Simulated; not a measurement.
**Run report: Mo8Te15O (charge +1), geometry relaxation (part 1 of 4)**

The run: geometry relaxation of Mo8Te15O (defect cell, 24 atoms in the cell, total charge +1). Method and program: DFT PBE, scalar-relativistic, plane waves, PAW, spin-polarised.

The structure derives from a Materials Project entry. It belongs to a series of runs on one base structure; here: O on a Te site (f), charge +1, atoms relaxed at the host's cell.

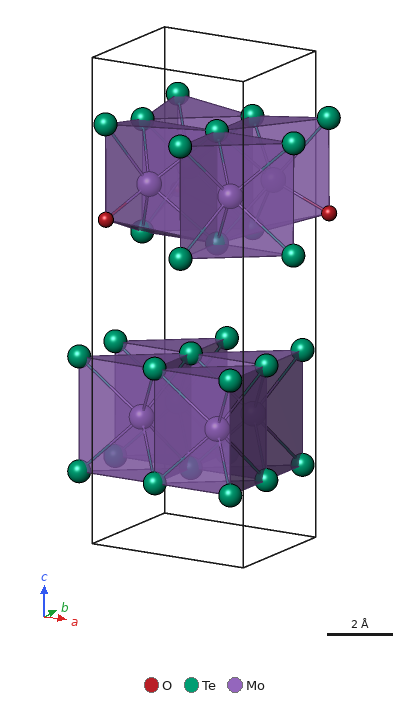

The structure as given in the input (polyhedral view of the cell of the calculation, seen slightly off an axis; polyhedra are completed across the faces of the cell). An atom can appear more than once, as a periodic image.

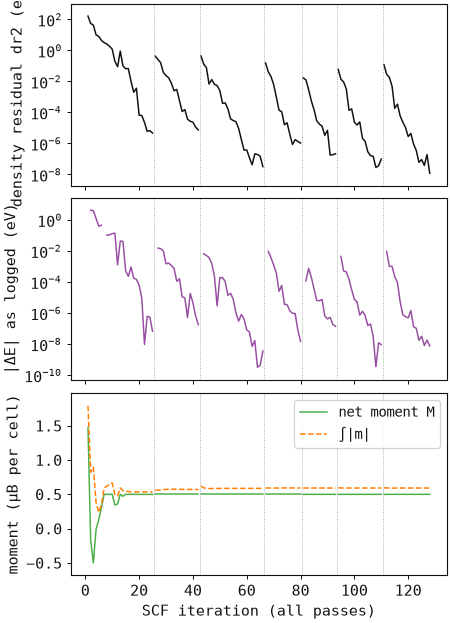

Convergence of the self-consistent field: density residual dr2, size of the energy change and magnetic moment against the SCF iteration. The dotted lines part the SCF passes of the relaxation: geometry steps, rejected trials and re-solves on a re-selected basis. The 7 passes take 13 to 25 iterations each, 128 in all. The net moment goes from 1.5 to 0.5 μB per cell, with excursions between −0.5 and 1.5 on the way.

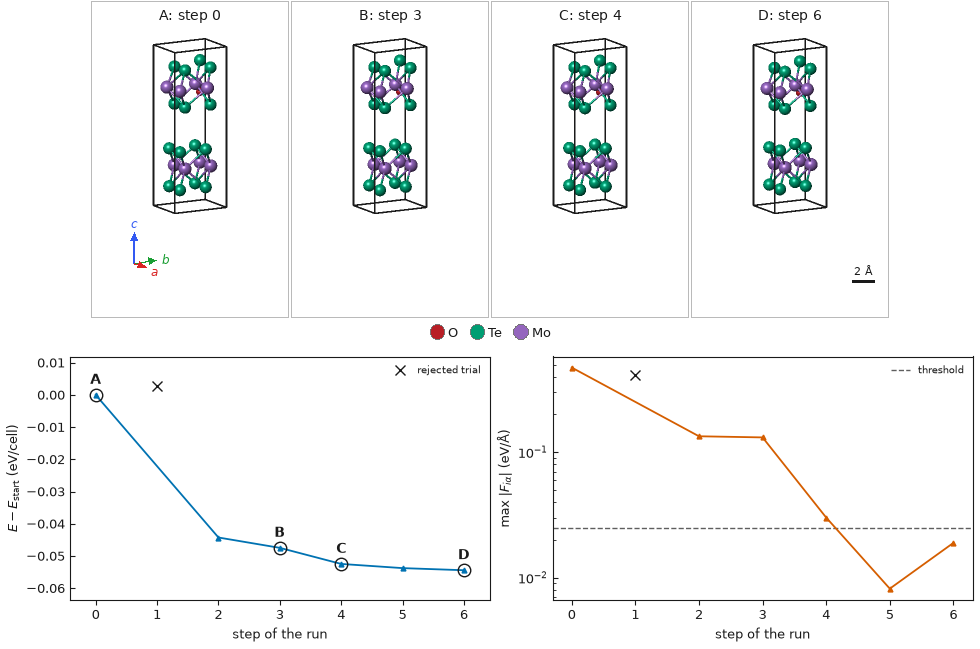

Frames of the relaxation (ball-and-stick view of the cell of the calculation, seen slightly off an axis) above the curves, on which the letters mark them (the first geometry is step 0 here and step 1 in the log).

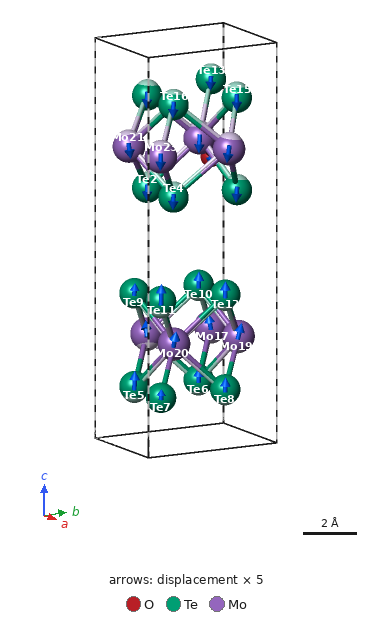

Start (faint) and end (solid) with the displacements as blue arrows, magnified 5 times (ball-and-stick view of the cell of the calculation, seen slightly off an axis). After 6 geometry steps the energy has fallen by 54.4 meV per cell of the calculation. Largest force component: 0.47 eV/Å at the start, 0.019 eV/Å at the end. The line search rejected the trial step at point 1 (counted from 0) and went back. Te11 moves most: 0.17 Å. By element the largest moves are Te 0.17 Å, Mo 0.15 Å, O 0.08 Å. The cell doesn't change. Among the contacts that change: Te13–Mo22 2.733 → 2.768 Å, Te13–Mo24 2.738 → 2.769 Å, Te13–Mo21 2.746 → 2.770 Å, Te3–Mo22 2.836 → 2.813 Å. Among the angles that change: Mo18–Te11–Mo20 81.0° → 78.4°, Te7–Mo20–Te11 82.8° → 85.3°, Mo18–Te9–Mo20 81.1° → 83.4°. (Atoms are counted from 1 in the order of the input.)

These pictures come from the run below.

**Input**
```yaml
crystal:
  lattice:
    - [-3.5566632816, -6.1603215093, 0.0]
    - [7.1133265633, 1.0e-10, 0.0]
    - [0.0, 0.0, 15.3316105713]
  atoms:
    - { symbol: O, position: [0.1693026107, 0.8338205416, 0.6851985744], spin: 0.25 }
    - { symbol: Te, position: [0.1704572785, 0.3349438301, 0.6295893122] }
    - { symbol: Te, position: [0.6652305777, 0.8297199263, 0.6295881514] }
    - { symbol: Te, position: [0.6652293247, 0.3349481621, 0.6295923841] }
    - { symbol: Te, position: [0.3337161708, 0.1670012081, 0.1301385309] }
    - { symbol: Te, position: [0.3337148116, 0.6664041124, 0.1301424573] }
    - { symbol: Te, position: [0.8335170926, 0.166605343, 0.1301220161] }
    - { symbol: Te, position: [0.8331201946, 0.6664040483, 0.1301400436] }
    - { symbol: Te, position: [0.3333666727, 0.166302364, 0.3659914543] }
    - { symbol: Te, position: [0.3333647383, 0.6667548859, 0.3659878072] }
    - { symbol: Te, position: [0.8335169937, 0.1666050144, 0.3662783675] }
    - { symbol: Te, position: [0.8338183513, 0.6667535653, 0.365989285] }
    - { symbol: Te, position: [0.1669749337, 0.8331992528, 0.8812609445] }
    - { symbol: Te, position: [0.1724653912, 0.3359423963, 0.8606468554] }
    - { symbol: Te, position: [0.6642334527, 0.827717043, 0.8606511465] }
    - { symbol: Te, position: [0.6642177895, 0.3359575725, 0.8606368864] }
    - { symbol: Mo, position: [0.1668502831, 0.8332729179, 0.2478096341] }
    - { symbol: Mo, position: [0.1666955357, 0.3331905998, 0.2481350151] }
    - { symbol: Mo, position: [0.6669293609, 0.8334261966, 0.248134717] }
    - { symbol: Mo, position: [0.6669259292, 0.3331923156, 0.2481346754] }
    - { symbol: Mo, position: [0.3145446862, 0.1289626943, 0.7472163767], spin: 0.25 }
    - { symbol: Mo, position: [0.3151221221, 0.6841428754, 0.7489037093], spin: 0.25 }
    - { symbol: Mo, position: [0.8336378871, 0.1665372586, 0.7454380362] }
    - { symbol: Mo, position: [0.8706912729, 0.6852010455, 0.7481573359], spin: 0.25 }
  host:
    lattice:
      - [3.5566632817, 0.0, 0.0]
      - [-1.7783316409, 3.0801607546, 0.0]
      - [0.0, 0.0, 15.3316105713]
    atoms:
      - { symbol: Te, position: [0.3333333333, 0.6666666667, 0.6320701713] }
      - { symbol: Te, position: [0.6666666667, 0.3333333333, 0.1320701713] }
      - { symbol: Te, position: [0.6666666667, 0.3333333333, 0.3679298287] }
      - { symbol: Te, position: [0.3333333333, 0.6666666667, 0.8679298287] }
      - { symbol: Mo, position: [0.3333333333, 0.6666666667, 0.25] }
      - { symbol: Mo, position: [0.6666666667, 0.3333333333, 0.75] }
total_charge: 1
basis:
  ecutwfc: 420
  xc_grid: 2
kpoints:
  mp_grid: { grid: [2, 2, 2], shift: [0.0, 0.0, 0.0] }
hamiltonian:
  xc: pbe
scf:
  occupations: { method: gaussian, width: 0.01 }
output:
  forces: true
  stress: false
  eigenvalues: true
  populations: true
  charged_corrections:
    defect_position: [0.16666667, 0.83333333, 0.63207017]
    epsilon: [[19.933, 0.0, 0.0], [0.0, 19.933, 0.0], [0.0, 0.0, 6.4737]]
magnetization:
  spin_polarized: true
relax:
  adjacent_minimum: "off"
  f_tol: 0.025
  max_steps: 45
```

Launched with:
```bash
dft run input.yaml --threads 4 --pin off --max-ram 10240MiB --backend cpu --events-out ev --progress --plain --runs-dir out
```

**What the program printed**
```
Engine: dft, x86_64-unknown-linux-gnu
Pseudopotentials: kind: paw
Pseudopotential: O, paw, valence charge 6, recommended cutoff 420 eV (normal), O.paw
Pseudopotential: Te, paw, valence charge 16, recommended cutoff 420 eV (normal), Te.paw
Pseudopotential: Mo, paw, valence charge 14, recommended cutoff 420 eV (normal), Mo.paw
Functional definition: PBE
  parameter kappa = 0.804
  parameter beta = 0.06672455060314922
  exchange = pbe_x(kappa = kappa, mu = beta*pi^2/3)
  correlation = pbe_c(beta = beta)
Crystal: 24 atoms, lattice volume = 671.837 Å³
Basis set: ecut = 420 eV, 13065 PW (Γ), exchange–correlation on 96×96×216 points (8 copies of the dense FFT grid, shifted against one another)
Bands: 215, of which v1, the nominal top of the filled ones, is band 179 counted from 1 (178 counted from 0)
Symmetry: 1 space group operations
Space group: P1 (ITA 1), of the structure as read, at distance tolerance 8.8e-5 Å
Magnetic group: BNS 1.1 (UNI 1), of the structure as read, at distance tolerance 8.8e-5 Å
k-points: 8
Non-local potential: O, projectors of the file, l = 0: 2, l = 1: 2, l = 2: 1
Non-local potential: Te, projectors of the file, l = 0: 2, l = 1: 2, l = 2: 2, l = 3: 2
Non-local potential: Mo, projectors of the file, l = 0: 3, l = 1: 2, l = 2: 2, l = 3: 1
PAW form: soft (Blöchl's): semilocal exchange-correlation on the pseudo side does not see the compensation charge
PAW one-centre angular grid: O, 110 points (default); XC on 64 Gauss nodes
PAW one-centre angular grid: Te, 590 points (default); XC on 64 Gauss nodes
PAW one-centre angular grid: Mo, 590 points (default); XC on 64 Gauss nodes
Starting moments: Σ|m| = 1 μB on 4 of 24 sites
Initial wavefunctions: pseudopotential atomic-orbital guess
Functional: x = pbe(κ = 0.804, μ = 0.2195149727645171), c = pbe(β = 0.06672455060314922)
SCF iter   1: F=—  HF=-144940.764342 eV  |F-HF|=—  |Δ(HF+E_count)|=         —  Δρ=2.98e-2 (↑2.98e-2 ↓2.93e-2)  dr2=1.62e2  dr2_m=4.82e-2  M=1.475 μB ∫|m|=1.790 μB  β_m=0.30  ethr=3.10e-3  ⟨swp⟩=6.3  Hψ=12690  notcnv=0  defer=26
Mixer restart at iter 1: flushing history
preconditioner: auto → Kerker (q_TF=auto, 2.455 Å⁻¹)  [metal: Δε(μ)=0.003 eV  Ē_g=7.265 eV  σ=0.010 eV  W_gap=0.19  n_scr=172 (ndim 8)  ℏωp=17.1 eV  f_vac=0.110  D(μ)=96.98/eV (n_scr^D=1518)]
spin=Collinear: Kerker preconditioning applied to the charge; magnetization (m = ρ↑ − ρ↓) channel mixes plain (no charge-response kernel on spin).
SCF iter   2: F=—  HF=-144936.607799 eV  |F-HF|=—  |Δ(HF+E_count)|=    4.16e0  Δρ=2.00e-2 (↑2.00e-2 ↓1.68e-2)  dr2=5.41e1  dr2_m=5.34e-2  M=-0.167 μB ∫|m|=0.823 μB  β_m=0.47  ethr=3.10e-3  ⟨swp⟩=2.2  Hψ=5188  notcnv=0  defer=446
SCF iter   3: F=—  HF=-144932.735688 eV  |F-HF|=—  |Δ(HF+E_count)|=    3.87e0  Δρ=1.32e-2 (↑1.19e-2 ↓1.32e-2)  dr2=4.25e1  dr2_m=1.63e-2  M=-0.500 μB ∫|m|=0.896 μB  β_m=0.44  ethr=3.10e-3  ⟨swp⟩=3.0  Hψ=4764  notcnv=0  defer=488
SCF iter   4: F=—  HF=-144931.508019 eV  |F-HF|=—  |Δ(HF+E_count)|=    1.23e0  Δρ=7.76e-3 (↑7.21e-3 ↓7.76e-3)  dr2=9.96e0  dr2_m=1.02e-2  M=-0.010 μB ∫|m|=0.380 μB  β_m=0.58  ethr=3.10e-3  ⟨swp⟩=2.9  Hψ=4092  notcnv=0  defer=460
SCF iter   5: F=—  HF=-144931.894380 eV  |F-HF|=—  |Δ(HF+E_count)|=   3.86e-1  Δρ=6.22e-3 (↑6.13e-3 ↓6.22e-3)  dr2=8.01e0  dr2_m=1.82e-3  M=0.130 μB ∫|m|=0.238 μB  β_m=0.52  ethr=2.79e-3  ⟨swp⟩=2.0  Hψ=4708  notcnv=0  defer=460
SCF iter   6: F=—  HF=-144931.439734 eV  |F-HF|=—  |Δ(HF+E_count)|=   4.55e-1  Δρ=3.64e-3 (↑2.91e-3 ↓3.64e-3)  dr2=4.39e0  dr2_m=4.84e-3  M=0.308 μB ∫|m|=0.350 μB  β_m=0.55  ethr=2.24e-3  ⟨swp⟩=2.0  Hψ=4075  notcnv=0  defer=460
SCF iter   7: F=—  HF=-144931.133439 eV  |F-HF|=—  |Δ(HF+E_count)|=         —  Δρ=3.54e-3 (↑2.79e-3 ↓3.54e-3)  dr2=3.17e0  dr2_m=9.55e-3  M=0.500 μB ∫|m|=0.591 μB  β_m=0.55  ethr=1.23e-3  ⟨swp⟩=1.8  Hψ=3494  notcnv=0  defer=460
SCF iter   8: F=—  HF=-144931.031334 eV  |F-HF|=—  |Δ(HF+E_count)|=   1.02e-1  Δρ=2.90e-3 (↑2.20e-3 ↓2.90e-3)  dr2=2.57e0  dr2_m=3.87e-3  M=0.500 μB ∫|m|=0.620 μB  β_m=0.39  ethr=8.89e-4  ⟨swp⟩=3.2  Hψ=4094  notcnv=0  defer=448
SCF iter   9: F=—  HF=-144930.924837 eV  |F-HF|=—  |Δ(HF+E_count)|=   1.06e-1  Δρ=2.18e-3 (↑1.78e-3 ↓2.18e-3)  dr2=1.83e0  dr2_m=1.49e-3  M=0.500 μB ∫|m|=0.641 μB  β_m=0.41  ethr=7.21e-4  ⟨swp⟩=4.4  Hψ=3572  notcnv=0  defer=449
SCF iter  10: F=—  HF=-144930.796538 eV  |F-HF|=—  |Δ(HF+E_count)|=   1.28e-1  Δρ=1.60e-3 (↑1.45e-3 ↓1.60e-3)  dr2=1.20e0  dr2_m=4.89e-4  M=0.500 μB ∫|m|=0.666 μB  β_m=0.44  ethr=5.13e-4  ⟨swp⟩=3.6  Hψ=4151  notcnv=0  defer=460
SCF iter  11: F=—  HF=-144930.657282 eV  |F-HF|=—  |Δ(HF+E_count)|=   1.39e-1  Δρ=2.22e-3 (↑1.30e-3 ↓2.22e-3)  dr2=1.97e-1  dr2_m=5.92e-3  M=0.344 μB ∫|m|=0.498 μB  β_m=0.51  ethr=3.35e-4  ⟨swp⟩=6.1  Hψ=4551  notcnv=0  defer=464
SCF iter  12: F=—  HF=-144930.656020 eV  |F-HF|=—  |Δ(HF+E_count)|=   1.26e-3  Δρ=1.79e-3 (↑8.25e-4 ↓1.79e-3)  dr2=8.85e-2  dr2_m=5.94e-3  M=0.360 μB ∫|m|=0.476 μB  β_m=0.59  ethr=5.53e-5  ⟨swp⟩=2.9  Hψ=4610  notcnv=0  defer=483
SCF iter  13: F=—  HF=-144930.698906 eV  |F-HF|=—  |Δ(HF+E_count)|=   4.29e-2  Δρ=2.64e-3 (↑7.58e-4 ↓2.64e-3)  dr2=8.98e-1  dr2_m=1.08e-2  M=0.500 μB ∫|m|=0.594 μB  β_m=0.45  ethr=2.48e-5  ⟨swp⟩=4.6  Hψ=4728  notcnv=0  defer=483  recentre
SCF iter  14: F=—  HF=-144930.658127 eV  |F-HF|=—  |Δ(HF+E_count)|=   4.08e-2  Δρ=1.31e-3 (↑5.58e-4 ↓1.31e-3)  dr2=9.91e-2  dr2_m=3.80e-3  M=0.472 μB ∫|m|=0.553 μB  β_m=0.73  ethr=2.48e-5  ⟨swp⟩=3.9  Hψ=4958  notcnv=0  defer=492
SCF iter  15: F=—  HF=-144930.657607 eV  |F-HF|=—  |Δ(HF+E_count)|=   5.20e-4  Δρ=8.75e-4 (↑2.99e-4 ↓8.75e-4)  dr2=6.64e-2  dr2_m=1.29e-3  M=0.500 μB ∫|m|=0.543 μB  β_m=0.62  ethr=2.48e-5  ⟨swp⟩=2.6  Hψ=3791  notcnv=0  defer=492
SCF iter  16: F=—  HF=-144930.657378 eV  |F-HF|=—  |Δ(HF+E_count)|=   2.29e-4  Δρ=8.19e-4 (↑2.13e-4 ↓8.19e-4)  dr2=6.63e-2  dr2_m=1.25e-3  M=0.500 μB ∫|m|=0.543 μB  β_m=0.57  ethr=1.86e-5  ⟨swp⟩=2.2  Hψ=3497  notcnv=0  defer=492
SCF iter  17: F=—  HF=-144930.656478 eV  |F-HF|=—  |Δ(HF+E_count)|=   9.00e-4  Δρ=3.43e-4 (↑1.84e-4 ↓3.43e-4)  dr2=9.90e-3  dr2_m=2.49e-4  M=0.499 μB ∫|m|=0.531 μB  β_m=0.49  ethr=1.86e-5  ⟨swp⟩=2.2  Hψ=3478  notcnv=0  defer=492
SCF iter  18: F=—  HF=-144930.656302 eV  |F-HF|=—  |Δ(HF+E_count)|=   1.76e-4  Δρ=1.94e-4 (↑6.54e-5 ↓1.94e-4)  dr2=2.00e-3  dr2_m=6.26e-5  M=0.500 μB ∫|m|=0.534 μB  β_m=0.55  ethr=2.77e-6  ⟨swp⟩=1.1  Hψ=3475  notcnv=0  defer=491
SCF iter  19: F=—  HF=-144930.656449 eV  |F-HF|=—  |Δ(HF+E_count)|=   1.47e-4  Δρ=2.05e-4 (↑6.14e-5 ↓2.05e-4)  dr2=3.63e-3  dr2_m=7.55e-5  M=0.500 μB ∫|m|=0.535 μB  β_m=0.51  ethr=5.61e-7  ⟨swp⟩=1.6  Hψ=3714  notcnv=0  defer=491
SCF iter  20: F=—  HF=-144930.656386 eV  |F-HF|=—  |Δ(HF+E_count)|=   6.30e-5  Δρ=3.68e-5 (↑2.14e-5 ↓3.68e-5)  dr2=6.68e-5  dr2_m=2.61e-6  M=0.499 μB ∫|m|=0.534 μB  β_m=0.60  ethr=5.61e-7  ⟨swp⟩=1.0  Hψ=3440  notcnv=0  defer=491
SCF iter  21: F=—  HF=-144930.656395 eV  |F-HF|=—  |Δ(HF+E_count)|=   8.84e-6  Δρ=3.04e-5 (↑2.25e-5 ↓3.04e-5)  dr2=6.34e-5  dr2_m=1.23e-6  M=0.499 μB ∫|m|=0.534 μB  β_m=0.49  ethr=1.87e-8  ⟨swp⟩=2.0  Hψ=4337  notcnv=0  defer=491
SCF iter  22: F=—  HF=-144930.656395 eV  |F-HF|=—  |Δ(HF+E_count)|=   9.37e-9  Δρ=1.76e-5 (↑7.89e-6 ↓1.76e-5)  dr2=2.26e-5  dr2_m=3.92e-7  M=0.499 μB ∫|m|=0.535 μB  β_m=0.49  ethr=1.77e-8  ⟨swp⟩=1.9  Hψ=3790  notcnv=0  defer=491
SCF iter  23: F=—  HF=-144930.656395 eV  |F-HF|=—  |Δ(HF+E_count)|=   6.17e-7  Δρ=8.70e-6 (↑6.48e-6 ↓8.70e-6)  dr2=6.05e-6  dr2_m=7.47e-8  M=0.499 μB ∫|m|=0.535 μB  β_m=0.54  ethr=6.32e-9  ⟨swp⟩=1.0  Hψ=3440  notcnv=0  defer=491
SCF iter  24: F=—  HF=-144930.656396 eV  |F-HF|=—  |Δ(HF+E_count)|=   5.34e-7  Δρ=1.06e-5 (↑5.82e-6 ↓1.06e-5)  dr2=6.69e-6  dr2_m=1.08e-7  M=0.499 μB ∫|m|=0.535 μB  β_m=0.48  ethr=1.70e-9  ⟨swp⟩=11.5  Hψ=15507  notcnv=0
SCF iter  25: F=-144930.656392 eV  HF=-144930.656396 eV  |F-HF|=4.13e-6  |Δ(HF+E_count)|=   6.66e-8  Δρ=6.91e-6 (↑2.97e-6 ↓6.91e-6)  dr2=4.69e-6  dr2_m=4.60e-8  M=0.499 μB ∫|m|=0.535 μB  ethr=1.70e-9  ⟨swp⟩=2.1  Hψ=6480  notcnv=0
SCF 1 converged in 25 iterations: F = -144930.656392 eV  dr2 = 4.69e-6
  greatest PAW one-centre occupation: 0.998 electrons in one spin orbital (limit 2), on the Mo atom at site 16 (counted from 0), in its partial waves of l = 0
```

Cost: the PBE relaxation behind this (24 atoms in its input) took 6 min (wall time) on 4 threads of Intel Xeon Platinum 8488C (Sapphire Rapids), with a peak memory of 3.7 GiB. The machine was shared, so the time is rough. The program was a development build.
